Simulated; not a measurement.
**CH3ClGeO: molecular dynamics**

- system: CH3ClGeO
- method: RKS revPBE-d4/6-31G*

The geometry comes from this level: PBE0-D4/def2-TZVP. Figures and captions count atoms from 1; the log counts them from 0 in places.

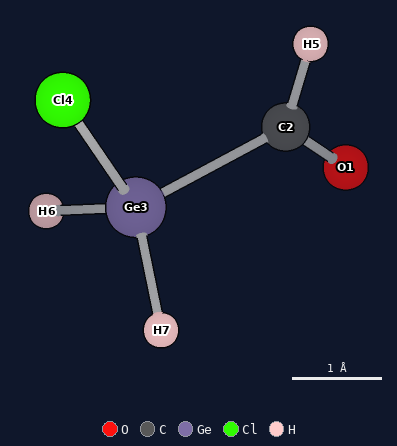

The input geometry (ball-and-stick view, seen at a tilt; atoms are numbered from 1 in the order of the input). Sticks mark near contacts. Bond lengths as drawn: Cl–Ge 2.16 Å, C–Ge 2.01 Å, C–H 1.11 Å, C–O 1.20 Å and Ge–H 1.53 Å.

### Results in brief

```json
{"quantity": "outcome", "value": "finished"}
{"quantity": "mean temperature over the second half", "value": "958 K"}
{"quantity": "trajectory", "value": "30 steps, 60 fs"}
{"quantity": "ensemble", "value": "nvt_langevin"}
{"quantity": "temperature in the input", "value": "1500 K"}
{"quantity": "time step", "value": "2 fs"}
{"quantity": "potential energy (last step)", "value": "−72158.2039 eV"}
{"quantity": "mean-field energy (last step)", "value": "−72157.7930 eV"}
{"quantity": "dispersion energy (last step)", "value": "−0.4109 eV"}
{"quantity": "SCF solution under orbital rotations (last step)", "value": "stable"}
{"quantity": "largest force (length of the vector) (last step)", "value": "2.468 eV/Å"}
{"quantity": "dipole moment (last step)", "value": "0.69 D"}
{"quantity": "hardware", "value": "2 threads of Arm Neoverse V2, 23 GiB of memory available, shared host"}
{"quantity": "wall time", "value": "43 s (CPU time 82 s)"}
{"quantity": "peak memory", "value": "0.13 GiB"}
```

### Notes

So short a trajectory is not equilibrated. The logged temperature at the start can lie below the typed one, since it is counted over all degrees of freedom. The mean temperature stays far from the 1500 K of the thermostat over the second half: the run isn't equilibrated.

### Input
```yaml
crystal:
  periodic: [false, false, false]
  atoms:
    - {symbol: O, position_ang: [0.989568, -1.661571, 0.986995]}
    - {symbol: C, position_ang: [0.237049, -1.207752, 0.174257]}
    - {symbol: Ge, position_ang: [-0.025483, 0.775297, 0.004313]}
    - {symbol: Cl, position_ang: [-1.457432, 1.054862, -1.583744]}
    - {symbol: H, position_ang: [-0.341476, -1.865551, -0.513229]}
    - {symbol: H, position_ang: [-0.619118, 1.365230, 1.288777]}
    - {symbol: H, position_ang: [1.278191, 1.471485, -0.403070]}
basis:
  gaussian: {orbitals: "6-31G*"}
hamiltonian: {xc: {name: revPBE}, dispersion: d4}
md: {timestep: 2 fs, n_steps: 30, ensemble: nvt_langevin, temperature: 1500, initial_velocities: maxwell_boltzmann, friction: 0.01, seed: 513}
```

Command:
```bash
dft run in.yaml --threads 2 --pin off --events-out ev --progress --plain --max-ram 4352MiB
```

### Output
```
Functional definition: revPBE
  name "revPBE"
  cite "Zhang & Yang, Phys. Rev. Lett. 80, 890 (1998) doi:10.1103/PhysRevLett.80.890"
  cite "Perdew, Burke & Ernzerhof, Phys. Rev. Lett. 77, 3865 (1996) doi:10.1103/PhysRevLett.77.3865"
  parameter kappa = 1.245
  parameter beta = 0.06672455060314922
  exchange = pbe_x(kappa = kappa, mu = beta*pi^2/3)
  correlation = pbe_c(beta = beta)
1020 factors; their error is unknown
mean field evaluation 1: about -72154.8745 eV, gradient 4.4e1 eV
mean field evaluation 2: about -72127.5542 eV, gradient 1.2e2 eV
mean field evaluation 4: about -72158.2144 eV, gradient 9.3e0 eV
mean field evaluation 8: about -72158.3894 eV, gradient 2.4e-1 eV
mean field evaluation 16: about -72158.3521 eV, gradient 7.4e-5 eV
mean field -72158.35210953 eV, -2651.7705293374 hartree, gradient 1.9e-5 eV, S^2 0.000000; 0 other end points of the search recorded, 0 dependent functions left out
the calculation of the forces begins
reference -72158.35215035 eV, -2651.7705308374 hartree; 33, 33 occupied and 57, 57 virtual orbitals, 1020 factors
md step     0: t =     0.00 fs  T =  1285.7 K  F+E_penalty+E_count = -72158.75569436 eV  E_kin = 1.163340 eV  (27 SCF iters)
these checks for a lower state are left out or cut short: starts, cluster_reference, orbital_swaps, neighbouring_geometries, increment
1020 factors; their error is unknown
mean field -72158.20647331 eV, -2651.7651773051 hartree, gradient 8.6e-6 eV, S^2 0.000000; 0 other end points of the search recorded, 0 dependent functions left out
the calculation of the forces begins
reference -72158.20651405 eV, -2651.7651788021 hartree; 33, 33 occupied and 57, 57 virtual orbitals, 1020 factors
md step     1: t =     2.00 fs  T =  1071.2 K  F+E_penalty+E_count = -72158.61400422 eV  E_kin = 0.969199 eV  (29 SCF iters, 9 dispersion substeps)
[... from here on the SCF iterations and repeated set-up lines of each step are left out, up to the last step ...]
md step     2: t =     4.00 fs  T =   984.0 K  F+E_penalty+E_count = -72158.46682980 eV  E_kin = 0.890330 eV  (30 SCF iters, 9 dispersion substeps)
md step     3: t =     6.00 fs  T =   732.6 K  F+E_penalty+E_count = -72158.27172624 eV  E_kin = 0.662893 eV  (31 SCF iters, 9 dispersion substeps)
md step     4: t =     8.00 fs  T =   463.0 K  F+E_penalty+E_count = -72158.08609785 eV  E_kin = 0.418889 eV  (31 SCF iters, 9 dispersion substeps)
md step     5: t =    10.00 fs  T =   482.0 K  F+E_penalty+E_count = -72158.07316431 eV  E_kin = 0.436079 eV  (31 SCF iters, 9 dispersion substeps)
md step     6: t =    12.00 fs  T =   635.0 K  F+E_penalty+E_count = -72158.09602756 eV  E_kin = 0.574558 eV  (30 SCF iters, 9 dispersion substeps)
md step     7: t =    14.00 fs  T =   677.2 K  F+E_penalty+E_count = -72158.09773418 eV  E_kin = 0.612765 eV  (29 SCF iters, 9 dispersion substeps)
md step     8: t =    16.00 fs  T =   734.9 K  F+E_penalty+E_count = -72158.14466656 eV  E_kin = 0.664991 eV  (29 SCF iters, 9 dispersion substeps)
md step     9: t =    18.00 fs  T =   843.1 K  F+E_penalty+E_count = -72158.28509179 eV  E_kin = 0.762819 eV  (29 SCF iters, 9 dispersion substeps)
md step    10: t =    20.00 fs  T =  1132.9 K  F+E_penalty+E_count = -72158.43619066 eV  E_kin = 1.025050 eV  (30 SCF iters, 9 dispersion substeps)
md step    11: t =    22.00 fs  T =  1138.8 K  F+E_penalty+E_count = -72158.34349427 eV  E_kin = 1.030442 eV  (30 SCF iters, 9 dispersion substeps)
md step    12: t =    24.00 fs  T =  1127.7 K  F+E_penalty+E_count = -72158.19012746 eV  E_kin = 1.020376 eV  (30 SCF iters, 9 dispersion substeps)
md step    13: t =    26.00 fs  T =   906.0 K  F+E_penalty+E_count = -72158.09683626 eV  E_kin = 0.819755 eV  (30 SCF iters, 9 dispersion substeps)
md step    14: t =    28.00 fs  T =   987.8 K  F+E_penalty+E_count = -72158.19464928 eV  E_kin = 0.893821 eV  (30 SCF iters, 9 dispersion substeps)
md step    15: t =    30.00 fs  T =  1201.1 K  F+E_penalty+E_count = -72158.32771285 eV  E_kin = 1.086779 eV  (31 SCF iters, 9 dispersion substeps)
md step    16: t =    32.00 fs  T =   879.8 K  F+E_penalty+E_count = -72158.11013354 eV  E_kin = 0.796062 eV  (29 SCF iters, 9 dispersion substeps)
md step    17: t =    34.00 fs  T =   481.3 K  F+E_penalty+E_count = -72157.81321232 eV  E_kin = 0.435487 eV  (30 SCF iters, 9 dispersion substeps)
md step    18: t =    36.00 fs  T =   940.5 K  F+E_penalty+E_count = -72158.20024810 eV  E_kin = 0.850998 eV  (28 SCF iters, 9 dispersion substeps)
md step    19: t =    38.00 fs  T =   933.4 K  F+E_penalty+E_count = -72158.32886950 eV  E_kin = 0.844578 eV  (30 SCF iters, 9 dispersion substeps)
md step    20: t =    40.00 fs  T =   674.5 K  F+E_penalty+E_count = -72158.17681024 eV  E_kin = 0.610330 eV  (30 SCF iters, 9 dispersion substeps)
md step    21: t =    42.00 fs  T =   616.2 K  F+E_penalty+E_count = -72158.05369454 eV  E_kin = 0.557532 eV  (30 SCF iters, 9 dispersion substeps)
md step    22: t =    44.00 fs  T =   719.7 K  F+E_penalty+E_count = -72158.15452629 eV  E_kin = 0.651176 eV  (30 SCF iters, 9 dispersion substeps)
md step    23: t =    46.00 fs  T =  1082.0 K  F+E_penalty+E_count = -72158.43049057 eV  E_kin = 0.979016 eV  (30 SCF iters, 9 dispersion substeps)
md step    24: t =    48.00 fs  T =  1113.9 K  F+E_penalty+E_count = -72158.38259371 eV  E_kin = 1.007844 eV  (30 SCF iters, 9 dispersion substeps)
md step    25: t =    50.00 fs  T =   960.9 K  F+E_penalty+E_count = -72158.14615439 eV  E_kin = 0.869437 eV  (30 SCF iters, 9 dispersion substeps)
md step    26: t =    52.00 fs  T =  1182.1 K  F+E_penalty+E_count = -72158.43374394 eV  E_kin = 1.069550 eV  (30 SCF iters, 9 dispersion substeps)
md step    27: t =    54.00 fs  T =  1312.4 K  F+E_penalty+E_count = -72158.49381107 eV  E_kin = 1.187513 eV  (28 SCF iters, 9 dispersion substeps)
md step    28: t =    56.00 fs  T =  1053.8 K  F+E_penalty+E_count = -72158.20894191 eV  E_kin = 0.953513 eV  (30 SCF iters, 9 dispersion substeps)
md step    29: t =    58.00 fs  T =   997.9 K  F+E_penalty+E_count = -72158.06254621 eV  E_kin = 0.902877 eV  (30 SCF iters, 9 dispersion substeps)
these checks for a lower state are left out or cut short: starts, cluster_reference, orbital_swaps, neighbouring_geometries, increment
1020 factors; their error is unknown
mean field -72157.79297750 eV, -2651.7499816144 hartree, gradient 9.9e-6 eV, S^2 0.000000; 0 other end points of the search recorded, 0 dependent functions left out
the calculation of the forces begins
reference -72157.79301777 eV, -2651.7499830942 hartree; 33, 33 occupied and 57, 57 virtual orbitals, 1020 factors
1020 factors; their error is unknown
mean field evaluation 256: about -72157.8233 eV, gradient 1.9e0 eV
mean field -72157.79297750 eV, -2651.7499816144 hartree, gradient 1.0e-5 eV, S^2 0.000000; 1 other end points of the search recorded, 0 dependent functions left out
the calculation of the forces begins
reference -72157.79301777 eV, -2651.7499830942 hartree; 33, 33 occupied and 57, 57 virtual orbitals, 1020 factors
md step    30: t =    60.00 fs  T =  1176.3 K  F+E_penalty+E_count = -72158.20388418 eV  E_kin = 1.064352 eV  (29 SCF iters, 9 dispersion substeps)
```

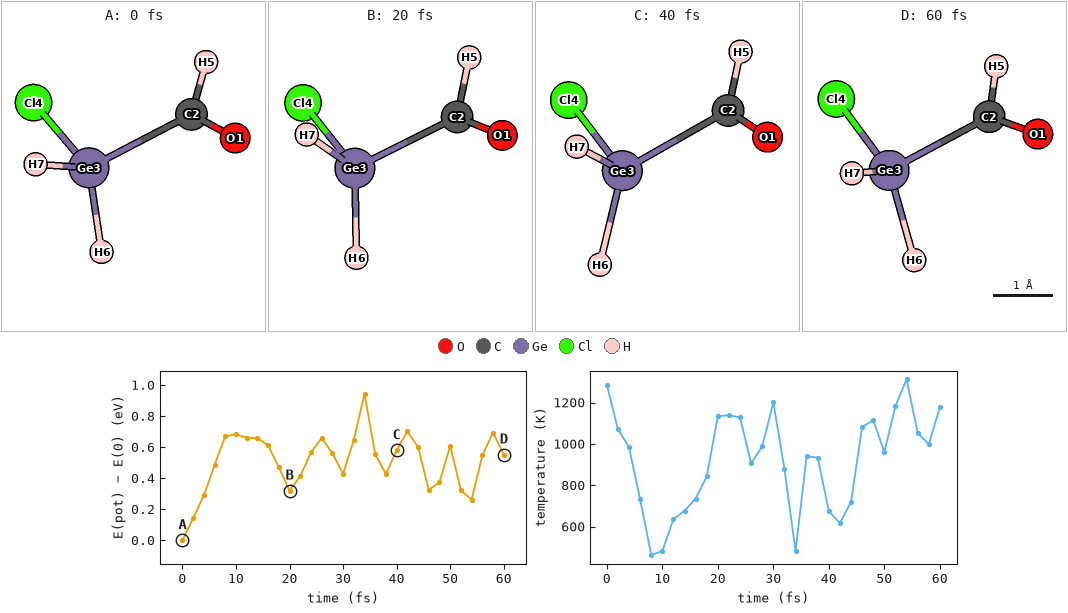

Frames of the molecular dynamics (ball-and-stick, seen at a tilt) above the curves, on which the letters mark them. The trajectory kept here has 31 frames over 60 fs. The temperature starts at 1286 K, ranges from 463 to 1312 K and averages 958 K over the second half. The potential energy ends 0.552 eV above its first value. After an unweighted best fit of the last frame on the first, the root-mean-square displacement is 0.19 Å, and H7 has moved furthest (0.32 Å).

```
Total energy: -72158.20392445 eV, -2651.7650836361 hartree
Atom 0 at     1.338341    -1.592104     1.018544 Å, force    -1.879733     0.945183    -1.097753 eV/Å
Atom 1 at     0.362321    -1.107631     0.399301 Å, force     1.702475    -1.527814     0.926438 eV/Å
Atom 2 at     0.213355     0.773108    -0.128277 Å, force     0.524041     1.282780     1.262933 eV/Å
Atom 3 at    -1.707026     0.754421    -1.286811 Å, force     0.674427     0.213212     0.076968 eV/Å
Atom 4 at    -0.497587    -1.710433     0.024786 Å, force    -0.058993    -0.549498     0.228428 eV/Å
Atom 5 at    -0.118520     1.619761     1.355395 Å, force     0.432874    -0.573919    -1.683171 eV/Å
Atom 6 at     1.704024     1.076975    -0.833375 Å, force    -1.395091     0.210058     0.286157 eV/Å
Dipole moment:     0.063410     0.126663    -0.027323 e Å
```

### Trajectory as extended XYZ (Å, eV, eV/Å), 14 of the 31 frames kept, from step=0 to step=30
```
7
Properties=species:S:1:pos:R:3:forces:R:3 step=0 time_fs=0.0 energy=-72158.75569 temperature=1285.7
O     0.9896   -1.6616    0.9870    1.2873  -0.7349   1.3930
C     0.2370   -1.2078    0.1743   -0.9519   0.5380  -1.0304
Ge   -0.0255    0.7753    0.0043    0.1603  -0.0624   0.1761
Cl   -1.4574    1.0549   -1.5837   -0.4321   0.1227  -0.4768
H    -0.3415   -1.8656   -0.5132   -0.2421  -0.1730  -0.2814
H    -0.6191    1.3652    1.2888   -0.0991   0.1443   0.2777
H     1.2782    1.4715   -0.4031    0.2776   0.1653  -0.0583
7
Properties=species:S:1:pos:R:3:forces:R:3 step=2 time_fs=4.0 energy=-72158.46683 temperature=984.0
O     1.0193   -1.6877    0.9733   -0.9538   1.0838  -1.1592
C     0.2471   -1.1392    0.1583    1.1772  -1.6509   1.6740
Ge   -0.0380    0.7763   -0.0034    2.7318   0.6835  -0.1265
Cl   -1.4501    1.0381   -1.5537   -0.9729   0.2765  -0.6887
H    -0.3948   -1.7485   -0.4804   -0.4239  -0.7268  -0.6599
H    -0.3356    1.2638    1.3902   -0.5035   0.5819   0.5827
H     1.3921    1.3916   -0.5327   -1.0549  -0.2480   0.3775
7
Properties=species:S:1:pos:R:3:forces:R:3 step=5 time_fs=10.0 energy=-72158.07316 temperature=482.0
O     1.0339   -1.6984    0.9401   -0.3934   0.9673  -0.3487
C     0.2547   -1.0945    0.1996   -0.5254  -3.3339  -0.4269
Ge   -0.0426    0.7758   -0.0145    2.6781   1.3576   3.1494
Cl   -1.4458    1.0107   -1.5065   -1.7308   0.4291  -1.2815
H    -0.4234   -1.7113   -0.5259    0.5684   0.2361   0.5113
H    -0.0968    1.3029    1.5937   -0.4521  -0.0010  -1.5850
H     1.3384    1.2112   -0.6010   -0.1448   0.3447  -0.0185
7
Properties=species:S:1:pos:R:3:forces:R:3 step=7 time_fs=14.0 energy=-72158.09773 temperature=677.2
O     1.0353   -1.6935    0.9238    2.5210  -1.1500   2.4222
C     0.2564   -1.1355    0.2300   -2.0244   0.5416  -1.7760
Ge   -0.0305    0.7779   -0.0176    1.6451  -0.2031   2.3962
Cl   -1.4525    0.9907   -1.4830   -2.0799   0.4469  -1.4444
H    -0.3567   -1.7108   -0.4569   -0.8718  -0.9523  -0.9205
H    -0.0309    1.3323    1.4248   -0.5155   0.5871  -0.0572
H     1.2289    1.1093   -0.7074    1.3255   0.7298  -0.6202
7
Properties=species:S:1:pos:R:3:forces:R:3 step=9 time_fs=18.0 energy=-72158.28509 temperature=843.1
O     1.0642   -1.6871    0.9305    1.8511  -0.5804   1.8320
C     0.2472   -1.1630    0.2393   -2.0215  -0.8402  -2.0597
Ge   -0.0171    0.7781   -0.0219    2.5498  -1.0198  -0.5713
Cl   -1.4746    0.9663   -1.4675   -2.0669   0.3841  -1.3726
H    -0.3612   -1.8485   -0.4682    0.0294   0.5713   0.2562
H    -0.0806    1.4815    1.2434   -0.3826   1.2320   1.5691
H     1.2568    1.0814   -0.8795    0.0408   0.2529   0.3464
7
Properties=species:S:1:pos:R:3:forces:R:3 step=12 time_fs=24.0 energy=-72158.19013 temperature=1127.7
O     1.1474   -1.6605    0.9581   -2.8276   0.9713  -1.7851
C     0.1983   -1.2247    0.2306    3.2583  -1.2565   1.6631
Ge    0.0178    0.7656   -0.0343    1.4585   1.0863   1.0866
Cl   -1.5190    0.9258   -1.4541   -1.5930   0.2511  -1.0965
H    -0.3072   -1.9032   -0.5244   -0.1357   0.2399   0.4488
H    -0.2309    1.8968    1.2461    0.3457  -1.2862  -1.2513
H     1.2921    1.0699   -1.0164   -0.5061  -0.0059   0.9343
7
Properties=species:S:1:pos:R:3:forces:R:3 step=14 time_fs=28.0 energy=-72158.19465 temperature=987.8
O     1.1810   -1.6439    0.9502   -2.6480  -0.0267  -1.5459
C     0.2046   -1.2882    0.2376    3.6395   1.2367   1.9184
Ge    0.0442    0.7576   -0.0424   -0.1553   0.7704   1.3190
Cl   -1.5526    0.8905   -1.4480   -1.1596   0.1452  -0.8200
H    -0.2646   -1.8646   -0.5671   -0.5156  -0.8454  -0.0952
H    -0.2330    1.9943    1.1082    0.4033  -1.4103  -0.9413
H     1.2316    1.0622   -0.9816    0.4357   0.1301   0.1649
7
Properties=species:S:1:pos:R:3:forces:R:3 step=16 time_fs=32.0 energy=-72158.11013 temperature=879.8
O     1.1863   -1.6253    0.9271    1.7245  -2.0189   1.5940
C     0.2540   -1.3397    0.2630   -1.8504   2.3379  -2.9610
Ge    0.0679    0.7521   -0.0483   -0.9030  -2.0577  -0.7179
Cl   -1.5913    0.8602   -1.4408   -0.6175   0.0388  -0.5039
H    -0.3068   -1.9357   -0.6211    0.6743   0.2197   1.6464
H    -0.1737    1.8699    0.8457   -0.2475   1.2609   1.5997
H     1.2324    1.0524   -0.9171    1.2195   0.2193  -0.6573
7
Properties=species:S:1:pos:R:3:forces:R:3 step=18 time_fs=36.0 energy=-72158.20025 temperature=940.5
O     1.1985   -1.6174    0.9114    2.7908  -2.1772   2.3455
C     0.2679   -1.3473    0.2568   -2.1533   2.8724  -2.5190
Ge    0.0881    0.7489   -0.0595    0.3264  -1.9561  -2.2618
Cl   -1.6242    0.8376   -1.4347   -0.2524   0.0661  -0.2826
H    -0.2817   -1.9760   -0.5152   -0.0245  -0.1552   0.5920
H    -0.1388    1.8887    0.7956   -0.2547   1.4833   1.7092
H     1.3745    1.0479   -0.9752   -0.4323  -0.1333   0.4168
7
Properties=species:S:1:pos:R:3:forces:R:3 step=21 time_fs=42.0 energy=-72158.05369 temperature=616.2
O     1.2411   -1.6251    0.9157   -1.9530   0.4402  -1.1620
C     0.2490   -1.2977    0.2222    2.5157  -1.2153   1.5028
Ge    0.1179    0.7429   -0.0816    0.3277   1.0101  -0.7244
Cl   -1.6714    0.8096   -1.4194    0.2454   0.1996   0.0625
H    -0.3064   -2.1522   -0.3346   -0.0461   1.2946   0.3454
H    -0.0773    2.0939    1.0076    0.2463  -1.6698  -0.8653
H     1.5429    0.9704   -1.0041   -1.3360  -0.0594   0.8410
7
Properties=species:S:1:pos:R:3:forces:R:3 step=23 time_fs=46.0 energy=-72158.43049 temperature=1082.0
O     1.2519   -1.6096    0.9077   -0.9424   0.4251  -0.6347
C     0.2736   -1.2533    0.2341    1.1280  -1.5988   1.2115
Ge    0.1416    0.7426   -0.0888   -1.0086   0.2636  -0.1632
Cl   -1.6942    0.7915   -1.4014    0.5447   0.2509   0.2195
H    -0.3681   -2.1091   -0.2281    0.1236   1.3353   0.1514
H     0.0136    1.9521    0.9939    0.0039  -0.9955  -0.4417
H     1.4597    0.9010   -0.8670    0.1508   0.3194  -0.3428
7
Properties=species:S:1:pos:R:3:forces:R:3 step=25 time_fs=50.0 energy=-72158.14615 temperature=960.9
O     1.2614   -1.5975    0.9076    2.5443  -0.7606   1.5717
C     0.3238   -1.2132    0.2829   -1.2572   1.1008  -0.1792
Ge    0.1641    0.7505   -0.0922   -2.0024  -2.7395  -2.0389
Cl   -1.7102    0.7784   -1.3757    0.7781   0.2746   0.3250
H    -0.3766   -1.9435   -0.0854   -1.2988  -0.6725  -0.8181
H     0.0656    1.6827    0.9441   -0.4584   2.1612   2.5748
H     1.4385    0.8682   -0.7673    1.6945   0.6360  -1.4354
7
Properties=species:S:1:pos:R:3:forces:R:3 step=28 time_fs=56.0 energy=-72158.20894 temperature=1053.8
O     1.3126   -1.5952    0.9545   -0.2811   0.1062  -0.1032
C     0.3503   -1.1385    0.3547   -0.4007  -1.2405  -0.0723
Ge    0.1900    0.7599   -0.1130    0.7708   1.3701   0.7113
Cl   -1.7136    0.7640   -1.3260    0.7532   0.2227   0.2204
H    -0.5102   -1.7807   -0.0503    0.5001   0.0123   0.3799
H    -0.0762    1.6791    1.3292    0.3117  -0.7089  -1.5892
H     1.7294    1.0010   -0.8553   -1.6540   0.2381   0.4532
7
Properties=species:S:1:pos:R:3:forces:R:3 step=30 time_fs=60.0 energy=-72158.20388 temperature=1176.3
O     1.3383   -1.5921    1.0185   -1.8797   0.9452  -1.0978
C     0.3623   -1.1076    0.3993    1.7025  -1.5278   0.9264
Ge    0.2134    0.7731   -0.1283    0.5240   1.2828   1.2629
Cl   -1.7070    0.7544   -1.2868    0.6744   0.2132   0.0770
H    -0.4976   -1.7104    0.0248   -0.0590  -0.5495   0.2284
H    -0.1185    1.6198    1.3554    0.4329  -0.5739  -1.6832
H     1.7040    1.0770   -0.8334   -1.3951   0.2101   0.2862
```

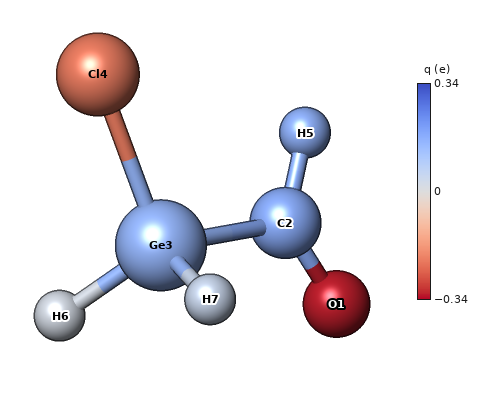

Mulliken charges, as the colour of each atom (ball-and-stick view, seen at a tilt; atoms are numbered from 1 in the order of the input). By element: O −0.32, C +0.17, Ge +0.15, Cl −0.21 and H +0.02 to +0.16 e.
